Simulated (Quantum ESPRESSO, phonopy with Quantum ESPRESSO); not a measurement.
# LiBr (Fm-3m): phonons against volume, part 7 of 8

Which modes of LiBr drive its thermal expansion?

Measurements to reproduce:
- volume expansion coefficient 149.4 1e-6/K and heat capacity C_P per formula unit 48.9 J/mol/K near room temperature (given in “High-Throughput Prediction of Finite-Temperature Properties using the Quasi-Harmonic Approximation”, 2016, arXiv:1603.06924)
- volume expansion coefficient 146.7 1e-6/K near room temperature (given in “Descriptors for thermal expansion in solids”, 2017, arXiv:1701.03966)

Quantum ESPRESSO 7.5; DFT LDA, scalar-relativistic, plane waves, GBRV ultrasoft pseudopotentials.

So far. Step 16 (Lattice dynamics at this volume, V/V0 0.98): The time given is that of the 2 pw.x runs on displaced cells behind this step.

## (17) Self-consistent run, V/V0 1.04

A tight ground state at this cell gives the energy of this member; its pressure is the stress at this cutoff, which can carry an offset from the finite basis.

This step: DFT LDA, scalar-relativistic, plane waves, GBRV ultrasoft pseudopotentials (Quantum ESPRESSO 7.5).

System of this step: LiBr. Symmetry: Fm-3m, No. 225, cubic system. Conventional cell: a = 5.379 Å, b = 5.379 Å, c = 5.379 Å, α = 90.00°, β = 90.00°, γ = 90.00°. Nearest to Li lie 6 Br at 2.69 Å. Nearest to Br lie 6 Li at 2.69 Å. Farther neighbours and most contacts between anions are not listed.

The input, scf.in:

```
 &control
    calculation='scf',
    prefix='x',
    outdir='./tmp',
    pseudo_dir='./pseudo',
    tprnfor=.true.,
    tstress=.true.,
 /
 &system
    ibrav=0,
    nat=2,
    ntyp=2,
    ecutwfc=34.0,
    ecutrho=204.0,
    occupations='fixed',
    nbnd=7,
 /
 &electrons
    conv_thr=1.0d-12,
    mixing_beta=0.7,
    electron_maxstep=100,
 /
ATOMIC_SPECIES
 Li      6.9400  Li.upf
 Br     79.9040  Br.upf
CELL_PARAMETERS angstrom
     0.000000000    2.689503390    2.689503390
     2.689503390    0.000000000    2.689503390
     2.689503390    2.689503390    0.000000000
ATOMIC_POSITIONS crystal
 Li     0.000000000   0.000000000   0.000000000
 Br     0.500000000   0.500000000   0.500000000
K_POINTS automatic
 8 8 8 0 0 0
```

Run with:

```
$ OMP_NUM_THREADS=1 mpirun -n 8 pw.x -nk 8 -in scf.in > scf.out
```

Log:

```text
[banner, memory and clock lines left out]
Program PWSCF v.7.5

     Message from routine setup:
     using ibrav=0 with symmetry is DISCOURAGED, use correct ibrav instead

     G-vector sticks info

     bravais-lattice index     =            0
     lattice parameter (alat)  =       7.1876  a.u.
     unit-cell volume          =     262.5687 (a.u.)^3
     number of atoms/cell      =            2
     number of atomic types    =            2
     number of electrons       =        10.00
[...]
atom    2 type  2   force =    -0.00000000   -0.00000000    0.00000000

     Total force =     0.000000     Total SCF correction =     0.000000

     Computing stress (Cartesian axis) and pressure

          total   stress  (Ry/bohr**3)                   (kbar)     P=      -12.49
  -0.00008490   0.00000000  -0.00000000          -12.49        0.00       -0.00
   0.00000000  -0.00008490   0.00000000            0.00      -12.49        0.00
  -0.00000000   0.00000000  -0.00008490           -0.00        0.00      -12.49

     XML data file, charge density, pseudopotentials, collected wavefunctions
[key lines of the parts left out:]
!    total energy              =     -61.08749652 Ry
convergence has been achieved in  16 iterations
```

It took 2.2 s on 8 MPI ranks of Arm Neoverse V1, shared host.

The run ends at a pressure of -1.25 GPa.

## (18) Born charges and dielectric tensor

In a polar crystal the Born charges and ε∞ give the long-range dipole term that a finite supercell misses. They are those of this k-mesh and were not tested on a denser one; where the gap is small they converge slowly, and the LO modes with them.

The input, ph.in:

```
phonons
 &inputph
    prefix='x',
    outdir='./tmp',
    fildyn='x.dyn',
    tr2_ph=1.0d-18,
    epsil=.true.,
 /
0.000000000 0.000000000 0.000000000
```

scf.in is that of step 17.

Run with:

```
$ OMP_NUM_THREADS=1 mpirun -n 8 ph.x -nk 8 -in ph.in > ph.out
```

Log:

```text
[banner, memory and clock lines left out]
Program PHONON v.7.5

     ./tmp/x.save/

     IMPORTANT: XC functional enforced from input :
     Exchange-correlation= PZ
                           (   1   1   0   0   0   0   0)
     Any further DFT definition will be discarded
     Please, verify this is what you really want

     G-vector sticks info

     Check: negative core charge=   -0.000001
     Reading collected, re-writing distributed wavefunctions in ./tmp/

     Number and degeneracy of irreps per q-point
       N         xq(1)         xq(2)         xq(3)   N irreps
[...]
freq (    1) =      -0.049438 [THz] =      -1.649061 [cm-1]
     freq (    2) =      -0.049438 [THz] =      -1.649061 [cm-1]
     freq (    3) =      -0.049438 [THz] =      -1.649061 [cm-1]
     freq (    4) =       5.225555 [THz] =     174.305740 [cm-1]
     freq (    5) =       5.225555 [THz] =     174.305740 [cm-1]
     freq (    6) =       5.225555 [THz] =     174.305740 [cm-1]
 **************************************************************************

     Mode symmetry, O_h (m-3m)  point group:

     freq (   1-   3) =         -1.6  [cm-1]   --> T_1u G_15  G_4- I
     freq (   4-   6) =        174.3  [cm-1]   --> T_1u G_15  G_4- I
```

Wall time 18 s (8 MPI ranks); 2.3 min of CPU time.

ε∞:

```
3.62 0.00 0.00
0.00 3.62 0.00
0.00 0.00 3.62
```

The Born charges sum to zero within 0.031 e; the rest is removed before use. Acoustic frequencies in this log differ from zero by the error of the sum rule, which ph.x does not impose.

## (19) A displaced supercell

One atom (for the harmonic constants) or a pair of atoms (for the cubic ones) is moved by a few hundredths of an ångström; the forces on all atoms give a column of force constants. The threshold is tight because the forces are small.

System of this step: LiBr. The cell holds 54 atoms: 27 Li and 27 Br. Its edges and angles: a = 11.411 Å, b = 11.411 Å, c = 11.411 Å, α = 60.0°, β = 60.0°, γ = 60.0°. It derives from LiBr, repeated 3×3×3.

The input, disp-00001.in:

```
 &control
    calculation='scf',
    prefix='x',
    outdir='./tmp',
    pseudo_dir='./pseudo',
    tprnfor=.true.,
    disk_io='none',
 /
 &system
    ibrav=0,
    nat=54,
    ntyp=2,
    ecutwfc=34.0,
    ecutrho=204.0,
    occupations='fixed',
    nbnd=137,
 /
 &electrons
    conv_thr=1.0d-11,
    mixing_beta=0.7,
    electron_maxstep=100,
 /
ATOMIC_SPECIES
 Li      6.9400  Li.upf
 Br     79.9040  Br.upf
CELL_PARAMETERS angstrom
     0.000000000    8.068510171    8.068510171
     8.068510171    0.000000000    8.068510171
     8.068510171    8.068510171    0.000000000
ATOMIC_POSITIONS crystal
 Li     0.001752757   0.000000000   0.000000000
 Li     0.333333333   0.000000000   0.000000000
 Li     0.666666667   0.000000000   0.000000000
 Li     0.000000000   0.333333333   0.000000000
 Li     0.333333333   0.333333333   0.000000000
 Li     0.666666667   0.333333333   0.000000000
 Li     0.000000000   0.666666667   0.000000000
 Li     0.333333333   0.666666667   0.000000000
 Li     0.666666667   0.666666667   0.000000000
 Li     0.000000000   0.000000000   0.333333333
 Li     0.333333333   0.000000000   0.333333333
 Li     0.666666667   0.000000000   0.333333333
 Li     0.000000000   0.333333333   0.333333333
 Li     0.333333333   0.333333333   0.333333333
 Li     0.666666667   0.333333333   0.333333333
 Li     0.000000000   0.666666667   0.333333333
 Li     0.333333333   0.666666667   0.333333333
 Li     0.666666667   0.666666667   0.333333333
 Li     0.000000000   0.000000000   0.666666667
 Li     0.333333333   0.000000000   0.666666667
 Li     0.666666667   0.000000000   0.666666667
 Li     0.000000000   0.333333333   0.666666667
 Li     0.333333333   0.333333333   0.666666667
 Li     0.666666667   0.333333333   0.666666667
 Li     0.000000000   0.666666667   0.666666667
 Li     0.333333333   0.666666667   0.666666667
 Li     0.666666667   0.666666667   0.666666667
 Br     0.166666667   0.166666667   0.166666667
 Br     0.500000000   0.166666667   0.166666667
 Br     0.833333333   0.166666667   0.166666667
 Br     0.166666667   0.500000000   0.166666667
 Br     0.500000000   0.500000000   0.166666667
 Br     0.833333333   0.500000000   0.166666667
 Br     0.166666667   0.833333333   0.166666667
 Br     0.500000000   0.833333333   0.166666667
 Br     0.833333333   0.833333333   0.166666667
 Br     0.166666667   0.166666667   0.500000000
 Br     0.500000000   0.166666667   0.500000000
 Br     0.833333333   0.166666667   0.500000000
 Br     0.166666667   0.500000000   0.500000000
 Br     0.500000000   0.500000000   0.500000000
 Br     0.833333333   0.500000000   0.500000000
 Br     0.166666667   0.833333333   0.500000000
 Br     0.500000000   0.833333333   0.500000000
 Br     0.833333333   0.833333333   0.500000000
 Br     0.166666667   0.166666667   0.833333333
 Br     0.500000000   0.166666667   0.833333333
 Br     0.833333333   0.166666667   0.833333333
 Br     0.166666667   0.500000000   0.833333333
 Br     0.500000000   0.500000000   0.833333333
 Br     0.833333333   0.500000000   0.833333333
 Br     0.166666667   0.833333333   0.833333333
 Br     0.500000000   0.833333333   0.833333333
 Br     0.833333333   0.833333333   0.833333333
K_POINTS automatic
 2 2 2 0 0 0
```

Run with:

```
$ OMP_NUM_THREADS=1 mpirun -n 4 pw.x -nk 4 -in disp-00001.in > disp-00001.out
```

Log:

```text
[banner, memory and clock lines left out]
Program PWSCF v.7.5

     Message from routine setup:
     using ibrav=0 with symmetry is DISCOURAGED, use correct ibrav instead

     G-vector sticks info

     bravais-lattice index     =            0
     lattice parameter (alat)  =      21.5629  a.u.
     unit-cell volume          =    7089.3538 (a.u.)^3
     number of atoms/cell      =           54
     number of atomic types    =            2
     number of electrons       =       270.00
[...]
atom    1 type  1   force =     0.00000000   -0.00070781   -0.00070781
     atom    2 type  1   force =     0.00000000    0.00011399    0.00011399
     atom    3 type  1   force =     0.00000000    0.00011743    0.00011743
[...]
atom   53 type  2   force =     0.00004238   -0.00002021   -0.00002021
     atom   54 type  2   force =    -0.00004250   -0.00002089   -0.00002089

     Total force =     0.001217     Total SCF correction =     0.000008
     Message from routine punch:
     Nothing written, as per user request (disk_io='none')
[key lines of the parts left out:]
!    total energy              =   -1649.36132304 Ry
convergence has been achieved in  11 iterations
```

Elapsed: 11 min, on 4 MPI ranks.

## (20) Phonons, V/V0 1.04

This step: DFT LDA, scalar-relativistic, plane waves, GBRV ultrasoft pseudopotentials (phonopy with Quantum ESPRESSO 4.10.0 / 7.5).

It took 11 min on 8 threads; 90 min of CPU time.

Phonopy, LO-TO term from ph.x's tensors. Phonon branches along the path, in cm⁻¹:

```csv
point,branch 1,branch 2,branch 3,branch 4,branch 5,branch 6
Γ,0,0,0,173,173,337
X,80,80,107,160,167,167
U,81,103,106,184,185,232
jump to K,81,103,106,184,185,232
Γ,0,0,0,173,173,337
L,71,71,125,202,202,361
W,92,101,101,187,187,229
X,80,80,107,160,167,167
```

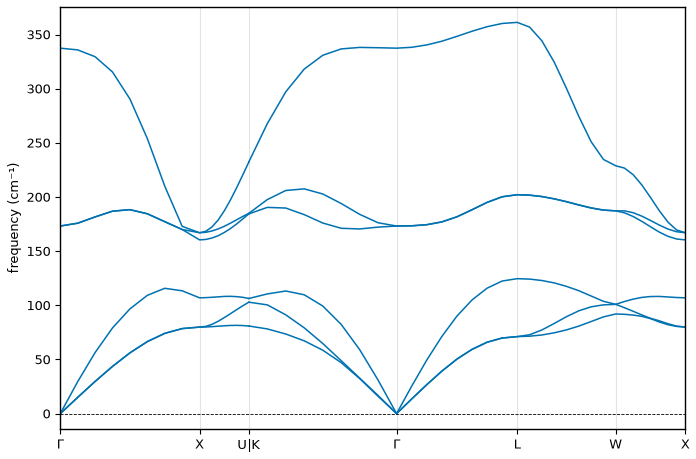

Phonon branches along the path.

No mode is imaginary beyond numerical noise along the path. The highest zone-centre mode (no LO–TO term) moved by -12.2 % for a volume change of +4.0 %.

The time given is that of the 2 pw.x runs on displaced cells behind this step.

## (21) Ground state at this cell, V/V0 1.06

A tight ground state at this cell gives the energy of this member; its pressure is the stress at this cutoff, which can carry an offset from the finite basis.

This step: DFT LDA, scalar-relativistic, plane waves, GBRV ultrasoft pseudopotentials (Quantum ESPRESSO 7.5).

System of this step: LiBr. It takes space group Fm-3m (No. 225, cubic). Conventional cell: a = 5.413 Å, b = 5.413 Å, c = 5.413 Å, α = 90.00°, β = 90.00°, γ = 90.00°. Nearest to Li lie 6 Br at 2.71 Å. Nearest to Br lie 6 Li at 2.71 Å. Farther neighbours and most contacts between anions are not listed.

scf.in: that of step 18 with these lines changed.

```diff
@@ -26,5 +26,5 @@
 CELL_PARAMETERS angstrom
-     0.000000000    2.689503390    2.689503390
-     2.689503390    0.000000000    2.689503390
-     2.689503390    2.689503390    0.000000000
+     0.000000000    2.706634447    2.706634447
+     2.706634447    0.000000000    2.706634447
+     2.706634447    2.706634447    0.000000000
 ATOMIC_POSITIONS crystal
```

Run with:

```
$ OMP_NUM_THREADS=1 mpirun -n 8 pw.x -nk 8 -in scf.in > scf.out
```

Log:

```text
[banner, memory and clock lines left out]
Program PWSCF v.7.5

     Message from routine setup:
     using ibrav=0 with symmetry is DISCOURAGED, use correct ibrav instead

     G-vector sticks info

     bravais-lattice index     =            0
     lattice parameter (alat)  =       7.2334  a.u.
     unit-cell volume          =     267.6181 (a.u.)^3
     number of atoms/cell      =            2
     number of atomic types    =            2
     number of electrons       =        10.00
[...]
atom    2 type  2   force =     0.00000000    0.00000000   -0.00000000

     Total force =     0.000000     Total SCF correction =     0.000000

     Computing stress (Cartesian axis) and pressure

          total   stress  (Ry/bohr**3)                   (kbar)     P=      -17.61
  -0.00011970   0.00000000   0.00000000          -17.61        0.00        0.00
   0.00000000  -0.00011970  -0.00000000            0.00      -17.61       -0.00
   0.00000000  -0.00000000  -0.00011970            0.00       -0.00      -17.61

     XML data file, charge density, pseudopotentials, collected wavefunctions
[key lines of the parts left out:]
!    total energy              =     -61.08701160 Ry
convergence has been achieved in  17 iterations
```

Elapsed: 2.2 s, on 8 MPI ranks; 17 s of CPU time.

The run ends at a pressure of -1.76 GPa.

## (22) Born charges and dielectric tensor

In a polar crystal the Born charges and ε∞ give the long-range dipole term that a finite supercell misses. They are those of this k-mesh and were not tested on a denser one; where the gap is small they converge slowly, and the LO modes with them.

ph.in is that of step 18.

scf.in is that of step 21.

Run with:

```
$ OMP_NUM_THREADS=1 mpirun -n 8 ph.x -nk 8 -in ph.in > ph.out
```

Log:

```text
[banner, memory and clock lines left out]
Program PHONON v.7.5

     ./tmp/x.save/

     IMPORTANT: XC functional enforced from input :
     Exchange-correlation= PZ
                           (   1   1   0   0   0   0   0)
     Any further DFT definition will be discarded
     Please, verify this is what you really want

     G-vector sticks info

     Check: negative core charge=   -0.000001
     Reading collected, re-writing distributed wavefunctions in ./tmp/

     Number and degeneracy of irreps per q-point
       N         xq(1)         xq(2)         xq(3)   N irreps
[...]
freq (    1) =       0.065221 [THz] =       2.175524 [cm-1]
     freq (    2) =       0.065221 [THz] =       2.175524 [cm-1]
     freq (    3) =       0.065221 [THz] =       2.175524 [cm-1]
     freq (    4) =       4.838798 [THz] =     161.404936 [cm-1]
     freq (    5) =       4.838798 [THz] =     161.404936 [cm-1]
     freq (    6) =       4.838798 [THz] =     161.404936 [cm-1]
 **************************************************************************

     Mode symmetry, O_h (m-3m)  point group:

     freq (   1-   3) =          2.2  [cm-1]   --> T_1u G_15  G_4- I
     freq (   4-   6) =        161.4  [cm-1]   --> T_1u G_15  G_4- I
```

It took 18 s on 8 MPI ranks; 2.3 min of CPU time.

The Born charges sum to zero within 0.031 e; the rest is removed before use. Acoustic frequencies in this log differ from zero by the error of the sum rule, which ph.x does not impose.

## (23) A displaced supercell

One atom (for the harmonic constants) or a pair of atoms (for the cubic ones) is moved by a few hundredths of an ångström; the forces on all atoms give a column of force constants. The threshold is tight because the forces are small.

System of this step: LiBr. The cell holds 54 atoms: 27 Li and 27 Br. Its edges and angles: a = 11.483 Å, b = 11.483 Å, c = 11.483 Å, α = 60.0°, β = 60.0°, γ = 60.0°. It derives from LiBr, repeated 3×3×3.

disp-00001.in: that of step 19 with these lines changed.

```diff
@@ -26,7 +26,7 @@
 CELL_PARAMETERS angstrom
-     0.000000000    8.068510171    8.068510171
-     8.068510171    0.000000000    8.068510171
-     8.068510171    8.068510171    0.000000000
+     0.000000000    8.119903341    8.119903341
+     8.119903341    0.000000000    8.119903341
+     8.119903341    8.119903341    0.000000000
 ATOMIC_POSITIONS crystal
- Li     0.001752757   0.000000000   0.000000000
+ Li     0.001741663   0.000000000   0.000000000
  Li     0.333333333   0.000000000   0.000000000
```

Run with:

```
$ OMP_NUM_THREADS=1 mpirun -n 4 pw.x -nk 4 -in disp-00001.in > disp-00001.out
```

Log:

```text
[banner, memory and clock lines left out]
Program PWSCF v.7.5

     Message from routine setup:
     using ibrav=0 with symmetry is DISCOURAGED, use correct ibrav instead

     G-vector sticks info

     bravais-lattice index     =            0
     lattice parameter (alat)  =      21.7002  a.u.
     unit-cell volume          =    7225.6875 (a.u.)^3
     number of atoms/cell      =           54
     number of atomic types    =            2
     number of electrons       =       270.00
[...]
atom    1 type  1   force =    -0.00000000   -0.00065583   -0.00065583
     atom    2 type  1   force =    -0.00000000    0.00011166    0.00011166
     atom    3 type  1   force =     0.00000000    0.00011656    0.00011656
[...]
atom   53 type  2   force =     0.00004238   -0.00002005   -0.00002005
     atom   54 type  2   force =    -0.00004311   -0.00002145   -0.00002145

     Total force =     0.001140     Total SCF correction =     0.000002
     Message from routine punch:
     Nothing written, as per user request (disk_io='none')
[key lines of the parts left out:]
!    total energy              =   -1649.34828858 Ry
convergence has been achieved in  11 iterations
```

The job ended after 11 min (4 MPI ranks; 45 min of CPU time).

## (24) Lattice dynamics at this volume, V/V0 1.06

This step: DFT LDA, scalar-relativistic, plane waves, GBRV ultrasoft pseudopotentials (phonopy with Quantum ESPRESSO 4.10.0 / 7.5).

Elapsed: 11 min, on 8 threads.

No mode is imaginary beyond numerical noise along the path. The highest zone-centre mode (no LO–TO term) moved by -18.2 % for a volume change of +6.0 %.

The time given is that of the 2 pw.x runs on displaced cells behind this step.

## (25) Self-consistent run, V/V0 1.085

A tight ground state at this cell gives the energy of this member; its pressure is the stress at this cutoff, which can carry an offset from the finite basis.

This step: DFT LDA, scalar-relativistic, plane waves, GBRV ultrasoft pseudopotentials (Quantum ESPRESSO 7.5).

System of this step: LiBr. Symmetry: Fm-3m, No. 225, cubic system. Conventional cell: a = 5.455 Å, b = 5.455 Å, c = 5.455 Å, α = 90.00°, β = 90.00°, γ = 90.00°. Nearest to Li lie 6 Br at 2.73 Å. Nearest to Br lie 6 Li at 2.73 Å. Farther neighbours and most contacts between anions are not listed.

scf.in: that of step 22 with these lines changed.

```diff
@@ -26,5 +26,5 @@
 CELL_PARAMETERS angstrom
-     0.000000000    2.706634447    2.706634447
-     2.706634447    0.000000000    2.706634447
-     2.706634447    2.706634447    0.000000000
+     0.000000000    2.727747893    2.727747893
+     2.727747893    0.000000000    2.727747893
+     2.727747893    2.727747893    0.000000000
 ATOMIC_POSITIONS crystal
```

Run with:

```
$ OMP_NUM_THREADS=1 mpirun -n 8 pw.x -nk 8 -in scf.in > scf.out
```

Log:

```text
[banner, memory and clock lines left out]
Program PWSCF v.7.5

     Message from routine setup:
     using ibrav=0 with symmetry is DISCOURAGED, use correct ibrav instead

     G-vector sticks info

     bravais-lattice index     =            0
     lattice parameter (alat)  =       7.2898  a.u.
     unit-cell volume          =     273.9298 (a.u.)^3
     number of atoms/cell      =            2
     number of atomic types    =            2
     number of electrons       =        10.00
[...]
atom    2 type  2   force =     0.00000000    0.00000000    0.00000000

     Total force =     0.000000     Total SCF correction =     0.000000

     Computing stress (Cartesian axis) and pressure

          total   stress  (Ry/bohr**3)                   (kbar)     P=      -23.26
  -0.00015811   0.00000000   0.00000000          -23.26        0.00        0.00
   0.00000000  -0.00015811   0.00000000            0.00      -23.26        0.00
   0.00000000   0.00000000  -0.00015811            0.00        0.00      -23.26

     XML data file, charge density, pseudopotentials, collected wavefunctions
[key lines of the parts left out:]
!    total energy              =     -61.08616276 Ry
convergence has been achieved in  12 iterations
```

It took 1.9 s on 8 MPI ranks.

The run ends at a pressure of -2.33 GPa.

[end of part 7 of 8]

[Logs are printed without paths, hosts, clocks, repeated set-up lines and the standing remarks that a program may print on its own settings, such as how far it seeks lower states.]

[Hosts, paths, dates, database ids (printed as entryN), source tags and the programs' standing remarks are cut or masked in the printed files.]

[A step with changed settings may run another functional than the one named; its input shows which.]

[Of the runs on displaced cells, only some may be shown.]
